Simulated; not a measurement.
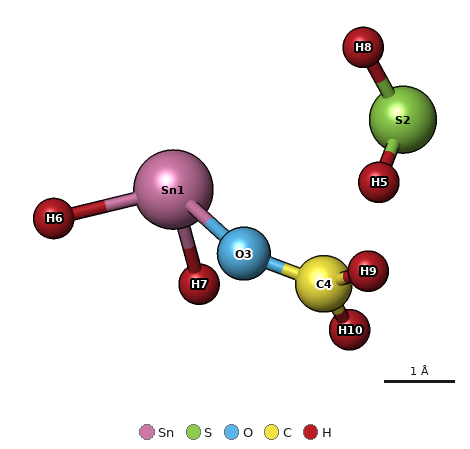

The input geometry (ball-and-stick view, seen at a tilt; atoms are numbered from 1 in the order of the input). Sticks mark near contacts. Bond lengths as drawn: C–H 1.10 to 1.11 Å, C–O 1.23 Å, H–S 1.26 to 1.37 Å, H–Sn 1.77 to 1.82 Å and O–Sn 2.22 Å.

## CH$_{6}$OSSn: geometry relaxation (part 1 of 2)

System: CH$_{6}$OSSn.
Method: RKS PBE0-D4/def2-TZVP.

The geometry is a transition state displaced along its imaginary mode. The reaction was set up to form S2–H5 and Sn1–C4 and to break Sn1–S2 and C4–H5 (atoms counted from 1 in the order of the input); sticks are drawn by distance alone. Figures and captions count atoms from 1; the log counts them from 0 in places.

Input
```yaml
crystal:
  periodic: [false, false, false]
  atoms:
    - {symbol: Sn, position_ang: [0.098059, -1.346380, 1.280020]}
    - {symbol: S, position_ang: [0.966082, 1.967416, 0.766622]}
    - {symbol: O, position_ang: [-0.083654, -0.845450, -0.875864]}
    - {symbol: C, position_ang: [-0.516628, 0.219712, -1.322753]}
    - {symbol: H, position_ang: [0.467259, 1.348245, -0.208666]}
    - {symbol: H, position_ang: [-0.076061, -3.157320, 1.186198]}
    - {symbol: H, position_ang: [-1.589204, -0.929498, 1.617777]}
    - {symbol: H, position_ang: [2.209827, 1.395513, 0.696133]}
    - {symbol: H, position_ang: [-0.019399, 0.677955, -2.190738]}
    - {symbol: H, position_ang: [-1.456480, 0.669807, -0.948928]}
basis:
  gaussian: {orbitals: def2-TZVP}
hamiltonian: {xc: pbe0, dispersion: d4}
relax: {f_tol: 0.005, max_steps: 200}
```

Launched with:
```bash
dft run in.yaml --threads 8 --pin off --events-out ev --progress --plain --max-ram 19148MiB
```

What the program printed
```
Functional definition: PBE0
  name "PBE0"
  cite "Adamo & Barone, J. Chem. Phys. 110, 6158 (1999) doi:10.1063/1.478522"
  cite "Perdew, Burke & Ernzerhof, Phys. Rev. Lett. 77, 3865 (1996) doi:10.1103/PhysRevLett.77.3865"
  parent pbe
  parameter a = 0.25
  parameter kappa = 0.804
  parameter beta = 0.06672455060314922
  exchange = (1 - a)*pbe_x(kappa = kappa, mu = beta*pi^2/3) + a*exact_x
  correlation = pbe_c(beta = beta)
1327 factors; their error is unknown
mean field evaluation 1: about -19828.6619 eV, gradient 6.7e1 eV
mean field evaluation 2: about -19742.5804 eV, gradient 1.8e2 eV
mean field evaluation 4: about -19838.9940 eV, gradient 2.9e1 eV
mean field evaluation 8: about -19840.5721 eV, gradient 2.0e-1 eV
mean field evaluation 16: about -19840.6770 eV, gradient 4.0e-3 eV
mean field -19840.67702574 eV, -729.1314322021 hartree, gradient 3.7e-5 eV, S^2 0.000000; 0 other end points of the search recorded, 0 dependent functions left out
the calculation of the forces begins
reference -19840.67706429 eV, -729.1314336187 hartree; 29, 29 occupied and 156, 156 virtual orbitals, 1327 factors
relax step   1: F+E_penalty+E_count = -19840.88023450 eV  Δ(F+E_penalty+E_count) = +0.000e0 eV  max|allowed force component| = 2.527e0 eV/Å  Δτ_max = 0.0000 Å  (31 SCF iters, accepted)
these checks for a lower state are left out or cut short: starts, cluster_reference, orbital_swaps, neighbouring_geometries, increment
1327 factors; their error is unknown
mean field -19840.94888827 eV, -729.1414229659 hartree, gradient 1.2e-5 eV, S^2 0.000000; 0 other end points of the search recorded, 0 dependent functions left out
[... from here on the field's lines of each further geometry are left out, up to the last ...]
relax step   2: F+E_penalty+E_count = -19841.14461652 eV  Δ(F+E_penalty+E_count) = -2.644e-1 eV  max|allowed force component| = 1.663e0 eV/Å  Δτ_max = 0.1943 Å  (38 SCF iters, accepted)
relax step   3: F+E_penalty+E_count = -19841.32980181 eV  Δ(F+E_penalty+E_count) = -1.852e-1 eV  max|allowed force component| = 1.565e0 eV/Å  Δτ_max = 0.1924 Å  (33 SCF iters, accepted)
relax step   4: F+E_penalty+E_count = -19841.45073104 eV  Δ(F+E_penalty+E_count) = -1.209e-1 eV  max|allowed force component| = 1.334e0 eV/Å  Δτ_max = 0.2000 Å  (33 SCF iters, accepted)
relax step   5: F+E_penalty+E_count = -19841.51679588 eV  Δ(F+E_penalty+E_count) = -6.606e-2 eV  max|allowed force component| = 9.775e-1 eV/Å  Δτ_max = 0.2000 Å  (33 SCF iters, accepted)
relax step   6: F+E_penalty+E_count = -19841.54547115 eV  Δ(F+E_penalty+E_count) = -2.868e-2 eV  max|allowed force component| = 7.769e-1 eV/Å  Δτ_max = 0.1913 Å  (32 SCF iters, accepted)
relax step   7: F+E_penalty+E_count = -19841.60045267 eV  Δ(F+E_penalty+E_count) = -5.498e-2 eV  max|allowed force component| = 4.515e-1 eV/Å  Δτ_max = 0.1999 Å  (32 SCF iters, accepted)
relax step   8: F+E_penalty+E_count = -19841.63413138 eV  Δ(F+E_penalty+E_count) = -3.368e-2 eV  max|allowed force component| = 3.675e-1 eV/Å  Δτ_max = 0.1949 Å  (32 SCF iters, accepted)
relax step   9: F+E_penalty+E_count = -19841.45438163 eV  Δ(F+E_penalty+E_count) = +1.797e-1 eV  max|allowed force component| = 1.616e0 eV/Å  Δτ_max = 0.1973 Å  (38 SCF iters, rejected (line search))
relax step  10: F+E_penalty+E_count = -19841.65661874 eV  Δ(F+E_penalty+E_count) = -2.249e-2 eV  max|allowed force component| = 4.136e-1 eV/Å  Δτ_max = 0.0885 Å  (31 SCF iters, accepted)
relax step  11: F+E_penalty+E_count = -19841.66150563 eV  Δ(F+E_penalty+E_count) = -4.887e-3 eV  max|allowed force component| = 4.672e-1 eV/Å  Δτ_max = 0.0976 Å  (32 SCF iters, accepted)
relax step  12: F+E_penalty+E_count = -19841.70283600 eV  Δ(F+E_penalty+E_count) = -4.133e-2 eV  max|allowed force component| = 2.891e-1 eV/Å  Δτ_max = 0.1246 Å  (32 SCF iters, accepted)
relax step  13: F+E_penalty+E_count = -19841.73850420 eV  Δ(F+E_penalty+E_count) = -3.567e-2 eV  max|allowed force component| = 1.841e-1 eV/Å  Δτ_max = 0.1672 Å  (31 SCF iters, accepted)
relax step  14: F+E_penalty+E_count = -19841.75313135 eV  Δ(F+E_penalty+E_count) = -1.463e-2 eV  max|allowed force component| = 3.987e-1 eV/Å  Δτ_max = 0.2000 Å  (31 SCF iters, accepted)
relax step  15: F+E_penalty+E_count = -19841.72434615 eV  Δ(F+E_penalty+E_count) = +2.879e-2 eV  max|allowed force component| = 1.138e0 eV/Å  Δτ_max = 0.1945 Å  (38 SCF iters, rejected (line search))
relax step  16: F+E_penalty+E_count = -19841.76387920 eV  Δ(F+E_penalty+E_count) = -1.075e-2 eV  max|allowed force component| = 2.119e-1 eV/Å  Δτ_max = 0.0973 Å  (30 SCF iters, accepted)
relax step  17: F+E_penalty+E_count = -19841.77039818 eV  Δ(F+E_penalty+E_count) = -6.519e-3 eV  max|allowed force component| = 1.829e-1 eV/Å  Δτ_max = 0.0999 Å  (32 SCF iters, accepted)
relax step  18: F+E_penalty+E_count = -19841.76575247 eV  Δ(F+E_penalty+E_count) = +4.646e-3 eV  max|allowed force component| = 4.187e-1 eV/Å  Δτ_max = 0.0761 Å  (32 SCF iters, rejected (line search))
relax step  19: F+E_penalty+E_count = -19841.77511036 eV  Δ(F+E_penalty+E_count) = -4.712e-3 eV  max|allowed force component| = 1.499e-1 eV/Å  Δτ_max = 0.0381 Å  (33 SCF iters, accepted)
relax step  20: F+E_penalty+E_count = -19841.77949046 eV  Δ(F+E_penalty+E_count) = -4.380e-3 eV  max|allowed force component| = 7.625e-2 eV/Å  Δτ_max = 0.0750 Å  (33 SCF iters, accepted)
relax step  21: F+E_penalty+E_count = -19841.78109744 eV  Δ(F+E_penalty+E_count) = -1.607e-3 eV  max|allowed force component| = 9.738e-2 eV/Å  Δτ_max = 0.0656 Å  (33 SCF iters, accepted)
relax step  22: F+E_penalty+E_count = -19841.78161681 eV  Δ(F+E_penalty+E_count) = -5.194e-4 eV  max|allowed force component| = 6.707e-2 eV/Å  Δτ_max = 0.0117 Å  (34 SCF iters, accepted)
relax step  23: F+E_penalty+E_count = -19841.78202520 eV  Δ(F+E_penalty+E_count) = -4.084e-4 eV  max|allowed force component| = 2.485e-2 eV/Å  Δτ_max = 0.0179 Å  (34 SCF iters, accepted)
relax step  24: F+E_penalty+E_count = -19841.78237868 eV  Δ(F+E_penalty+E_count) = -3.535e-4 eV  max|allowed force component| = 2.926e-2 eV/Å  Δτ_max = 0.0268 Å  (33 SCF iters, accepted)
relax step  25: F+E_penalty+E_count = -19841.78253952 eV  Δ(F+E_penalty+E_count) = -1.608e-4 eV  max|allowed force component| = 3.564e-2 eV/Å  Δτ_max = 0.0357 Å  (33 SCF iters, accepted)
relax step  26: F+E_penalty+E_count = -19841.78258351 eV  Δ(F+E_penalty+E_count) = -4.399e-5 eV  max|allowed force component| = 3.290e-2 eV/Å  Δτ_max = 0.0092 Å  (34 SCF iters, accepted)
relax step  27: F+E_penalty+E_count = -19841.78262433 eV  Δ(F+E_penalty+E_count) = -4.083e-5 eV  max|allowed force component| = 2.091e-2 eV/Å  Δτ_max = 0.0036 Å  (35 SCF iters, accepted)
relax step  28: F+E_penalty+E_count = -19841.78264490 eV  Δ(F+E_penalty+E_count) = -2.056e-5 eV  max|allowed force component| = 1.158e-2 eV/Å  Δτ_max = 0.0033 Å  (35 SCF iters, accepted)
relax step  29: F+E_penalty+E_count = -19841.78265212 eV  Δ(F+E_penalty+E_count) = -7.229e-6 eV  max|allowed force component| = 5.445e-3 eV/Å  Δτ_max = 0.0036 Å  (35 SCF iters, accepted)
the calculation of the forces begins
reference -19841.58651069 eV, -729.1648551576 hartree; 29, 29 occupied and 156, 156 virtual orbitals, 1327 factors
relax step  30: F+E_penalty+E_count = -19841.78265498 eV  Δ(F+E_penalty+E_count) = -2.860e-6 eV  max|allowed force component| = 1.861e-3 eV/Å  Δτ_max = 0.0025 Å  (35 SCF iters, accepted)
```

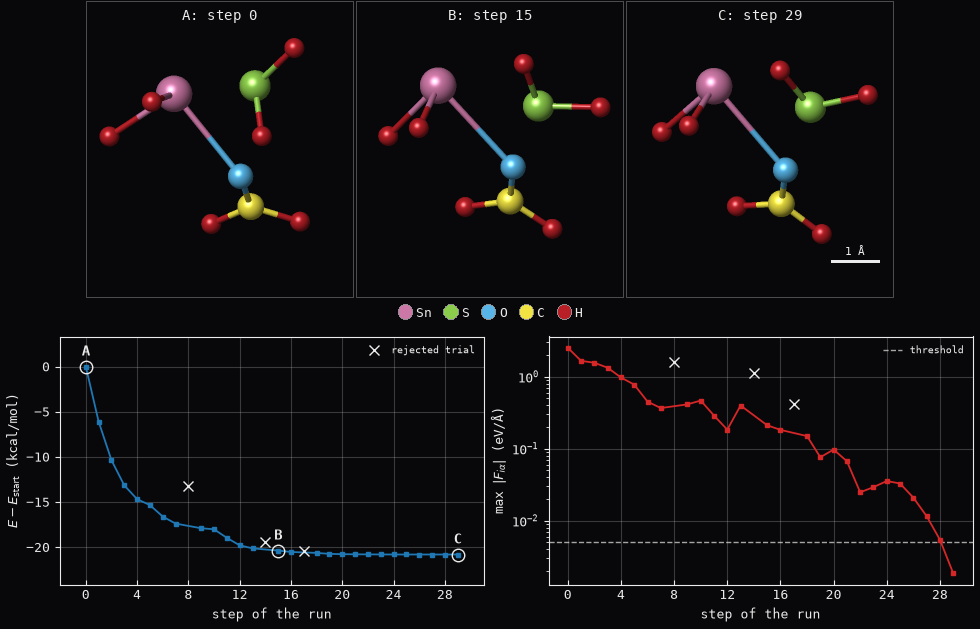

Frames of the relaxation (ball-and-stick view, seen at a tilt) above the curves, on which the letters mark them (the first geometry is step 0 here and step 1 in the log).

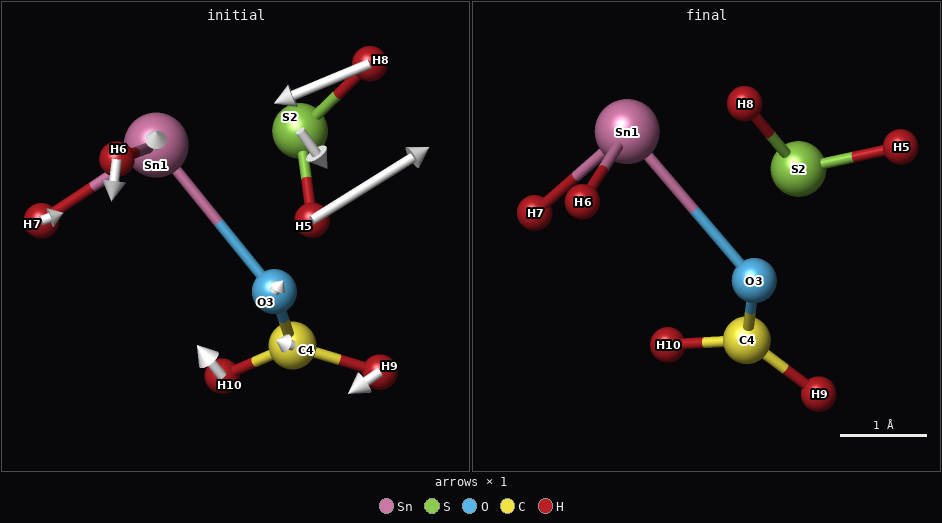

Before (left) and after (right) the relaxation, at one scale (ball-and-stick view, seen at a tilt). The white arrows give the displacements, at true length. The energy falls by 20.8 kcal/mol in 29 geometry steps. Largest force component: 2.5 eV/Å at the start, 0.0019 eV/Å at the end. The line search rejected the trial steps at points 8, 14, 17 (counted from 0) and went back. The atom that moves furthest after the best rigid fit is H5 (1.67 Å). By element the largest moves are H 1.67 Å, S 0.60 Å, Sn 0.32 Å, C 0.25 Å, O 0.19 Å. Distances before and after: Sn1–O3 2.221 → 2.332 Å, S2–H5 1.258 → 1.342 Å, Sn1–H6 1.822 → 1.763 Å, S2–H8 1.371 → 1.350 Å. Among the angles that change: O3–Sn1–H6 99.6° → 88.4°, O3–Sn1–H7 93.1° → 84.0°, H6–Sn1–H7 98.8° → 93.0°. (Atoms are counted from 1 in the order of the input.)

```
1327 factors; their error is unknown
mean field -19841.58647277 eV, -729.1648537639 hartree, gradient 1.0e-5 eV, S^2 0.000000; 1 other end points of the search recorded, 0 dependent functions left out
the calculation of the forces begins
reference -19841.58651069 eV, -729.1648551576 hartree; 29, 29 occupied and 156, 156 virtual orbitals, 1327 factors
Total energy: -19841.78269291 eV, -729.1720647211 hartree
Atom 0 at     0.329164    -1.636782     1.318811 Å, force    -0.000253    -0.001430    -0.000317 eV/Å
Atom 1 at     0.809908     2.301797     0.276024 Å, force    -0.000701     0.000950    -0.000638 eV/Å
Atom 2 at     0.090850    -0.894263    -0.879433 Å, force    -0.000549     0.001226    -0.000690 eV/Å
Atom 3 at    -0.629696     0.044987    -1.150549 Å, force     0.000500    -0.000667    -0.001861 eV/Å
Atom 4 at     1.922682     2.073585    -0.439256 Å, force    -0.000338     0.000363     0.000400 eV/Å
Atom 5 at    -0.356033    -3.182560     0.819592 Å, force    -0.000659     0.000132     0.000636 eV/Å
Atom 6 at    -1.276917    -0.891806     1.546097 Å, force     0.001160     0.000646     0.000856 eV/Å
Atom 7 at     1.060766     1.256268     1.093119 Å, force     0.000094    -0.000786     0.000587 eV/Å
Atom 8 at    -0.532598     0.550027    -2.121177 Å, force     0.000000    -0.000408     0.001621 eV/Å
Atom 9 at    -1.418325     0.378746    -0.463427 Å, force     0.000747    -0.000025    -0.000593 eV/Å
Dipole moment:    -0.006788     0.508639    -0.479389 e Å
```

Trajectory as extended XYZ (Å, eV, eV/Å), 30 frames, from step=1 to step=30
```
10
Properties=species:S:1:pos:R:3:forces:R:3 step=1 energy=-19840.88024
Sn    0.0981   -1.3464    1.2800    0.2080  -0.8317   0.5178
S     0.9661    1.9674    0.7666    1.8646   1.8423   2.5270
O    -0.0837   -0.8455   -0.8759   -0.1475   0.4180  -0.2030
C    -0.5166    0.2197   -1.3228   -0.4338  -0.7941  -0.4513
H     0.4673    1.3482   -0.2087   -0.7450  -1.2340  -2.1677
H    -0.0761   -3.1573    1.1862   -0.1665   0.5147  -0.1666
H    -1.5892   -0.9295    1.6178   -0.0162  -0.0352  -0.1050
H     2.2098    1.3955    0.6961   -0.8020   0.1778  -0.0854
H    -0.0194    0.6780   -2.1907   -0.0905   0.0018   0.0930
H    -1.4565    0.6698   -0.9489    0.3289  -0.0598   0.0413
10
Properties=species:S:1:pos:R:3:forces:R:3 step=2 energy=-19841.14462
Sn    0.1311   -1.4344    1.3357   -0.0160   0.1897   0.2817
S     1.0351    2.1488    0.7577    0.8825   0.4109   0.6142
O    -0.0721   -0.8812   -0.8528   -0.7167   0.7278  -1.0421
C    -0.5893    0.1085   -1.3900    0.9722  -0.0265   1.6629
H     0.5001    1.4312   -0.2039   -0.1733  -0.2504  -0.4803
H    -0.1779   -3.1331    1.1056   -0.1478  -0.2666  -0.1770
H    -1.5709   -0.9694    1.5809    0.0922  -0.0184  -0.0251
H     2.1918    1.4279    0.7258   -0.5075   0.2707   0.0428
H    -0.0308    0.6400   -2.1823   -0.4706  -0.4437  -0.3077
H    -1.4173    0.6616   -0.8771    0.0850  -0.5934  -0.5695
10
Properties=species:S:1:pos:R:3:forces:R:3 step=3 energy=-19841.32980
Sn    0.1228   -1.5040    1.3504    0.0197   0.2096   0.3037
S     1.1320    2.3138    0.7769    0.6432  -0.1275   0.1758
O    -0.0811   -0.9252   -0.8475   -0.5381   1.5649  -0.8172
C    -0.5639    0.1028   -1.3431    0.2946  -1.0495   0.1151
H     0.5580    1.5680   -0.1652   -0.0994  -0.0198  -0.1684
H    -0.2533   -3.1764    1.0434   -0.1295  -0.2582  -0.1622
H    -1.5736   -1.0092    1.5681    0.0614  -0.0008  -0.0128
H     2.2250    1.4979    0.7865   -0.4458   0.3422   0.0748
H    -0.1188    0.5154   -2.2960   -0.4723  -0.3305   0.7948
H    -1.4472    0.6169   -0.8738    0.6662  -0.3302  -0.3035
10
Properties=species:S:1:pos:R:3:forces:R:3 step=4 energy=-19841.45073
Sn    0.1279   -1.5292    1.3827    0.0552  -0.0415   0.0973
S     1.1865    2.3896    0.8392    0.1716  -0.0121   0.0696
O    -0.0446   -0.9603   -0.8591   -0.5421   1.3345  -0.6064
C    -0.5998    0.0178   -1.3619    0.4254  -0.9939   0.3225
H     0.6686    1.7304   -0.2023   -0.0090   0.0333  -0.0945
H    -0.3459   -3.1554    0.9063   -0.0653  -0.0868  -0.0190
H    -1.5437   -0.9732    1.6097   -0.0166   0.0295  -0.0575
H     2.2446    1.5574    0.8850   -0.1211   0.0705   0.0480
H    -0.2142    0.4280   -2.3238   -0.2716  -0.1855   0.3998
H    -1.4796    0.4948   -0.8761    0.3733  -0.1478  -0.1598
10
Properties=species:S:1:pos:R:3:forces:R:3 step=5 energy=-19841.51680
Sn    0.1495   -1.5913    1.3938   -0.0164  -0.0356   0.0571
S     1.1816    2.4184    0.8358   -0.0377  -0.0349  -0.0915
O     0.0178   -0.9473   -0.8448   -0.5104   0.9775  -0.5491
C    -0.6014   -0.0065   -1.3300    0.5018  -0.8277   0.3470
H     0.7421    1.8773   -0.3163    0.1542   0.1097   0.1156
H    -0.4180   -3.1907    0.8868   -0.0258   0.0316  -0.0192
H    -1.4960   -0.9283    1.5385    0.0013   0.0032  -0.0172
H     2.1741    1.5201    0.9540   -0.0820  -0.0113  -0.0195
H    -0.2885    0.4000   -2.3130   -0.1598  -0.1213   0.2467
H    -1.4614    0.4483   -0.8049    0.1748  -0.0912  -0.0700
10
Properties=species:S:1:pos:R:3:forces:R:3 step=6 energy=-19841.54547
Sn    0.1610   -1.6110    1.4029   -0.0750  -0.1097   0.0203
S     1.1649    2.4123    0.8613   -0.2886  -0.0762  -0.5971
O     0.0637   -0.9428   -0.8415   -0.5363   0.7769  -0.4805
C    -0.6104   -0.0384   -1.3143    0.6504  -0.6439   0.2728
H     0.8340    2.0171   -0.4093    0.3569   0.2015   0.6882
H    -0.4614   -3.1879    0.8537    0.0294   0.1155   0.0150
H    -1.4727   -0.9053    1.5170    0.0224   0.0038  -0.0164
H     2.1283    1.4899    1.0042   -0.0479  -0.0840  -0.1081
H    -0.3526    0.3668   -2.3121   -0.1212  -0.1220   0.1889
H    -1.4549    0.3994   -0.7622    0.0099  -0.0619   0.0169
10
Properties=species:S:1:pos:R:3:forces:R:3 step=7 energy=-19841.60045
Sn    0.1570   -1.6376    1.4190   -0.0431  -0.0796  -0.0207
S     1.1277    2.4241    0.8011   -0.1337  -0.0260  -0.2974
O     0.0842   -0.9384   -0.8227   -0.2307   0.4515  -0.2528
C    -0.6060   -0.0398   -1.2646    0.3271  -0.4045   0.1489
H     0.9863    2.1019   -0.5072    0.1864   0.0950   0.3350
H    -0.4649   -3.1855    0.8070    0.0157   0.0593   0.0357
H    -1.4690   -0.9156    1.4882   -0.0132   0.0084   0.0141
H     2.0149    1.4435    1.0327   -0.0413  -0.0533  -0.0700
H    -0.3800    0.3773   -2.2606   -0.0708  -0.0398   0.0700
H    -1.4505    0.3702   -0.6932    0.0036  -0.0111   0.0372
10
Properties=species:S:1:pos:R:3:forces:R:3 step=8 energy=-19841.63413
Sn    0.1514   -1.6564    1.4147    0.0641  -0.0226   0.0726
S     1.0888    2.4294    0.7629    0.0698  -0.2321  -0.2939
O     0.1235   -0.9149   -0.8217   -0.1641   0.0236  -0.1132
C    -0.6138   -0.0531   -1.2459    0.3004   0.2138   0.0048
H     1.1432    2.1979   -0.5717    0.1203   0.0719   0.3675
H    -0.4717   -3.1957    0.7996   -0.0061   0.0218  -0.0186
H    -1.4730   -0.9334    1.4932   -0.0215   0.0166  -0.0288
H     1.9130    1.3968    1.0552   -0.1934   0.1535  -0.1138
H    -0.4229    0.3797   -2.2490   -0.1500  -0.1413   0.1914
H    -1.4387    0.3497   -0.6375   -0.0196  -0.1052  -0.0679
```

Timing: the PBE0-D4/def2-TZVP run behind this (10 atoms in its input) took 23 s (wall time) on 8 threads of AMD EPYC 9R45. The host was shared with other jobs. The program was a development build.
